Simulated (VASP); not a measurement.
# Electronic density of states of BaTiO₃

BaTiO₃, cubic, space group Pm3̄m (No. 221), a = 3.984 Å. A PBEsol calculation by VASP (7 × 7 × 7 k-points). The cell was relaxed with PBEsol. Zero is the top of the valence band.

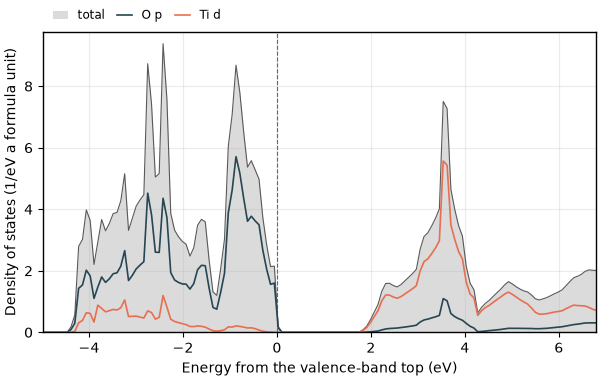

**How wide is the gap?** 1.79 eV on this mesh, 1.72 eV along a band path.

**Which orbitals make up the uppermost eV of the valence band?** Mostly O p (about 70 %).

**What makes up the first eV above the gap?** Mostly Ti d (about 75 %).

PBEsol as a rule gives too small a gap, so the measured one is probably larger. Shares are parts of the total, and like the curves by orbital they count only what lies inside spheres round the atoms. BaTiO₃ is reported in other crystal structures too.

Run time: 15 s on 4 MPI ranks of AMD EPYC 7R43 (Zen 3), shared host (VASP, SCF and DOS, PBEsol, BaTiO3, 5 atoms, k-mesh 7×7×7, cutoff 520 eV).
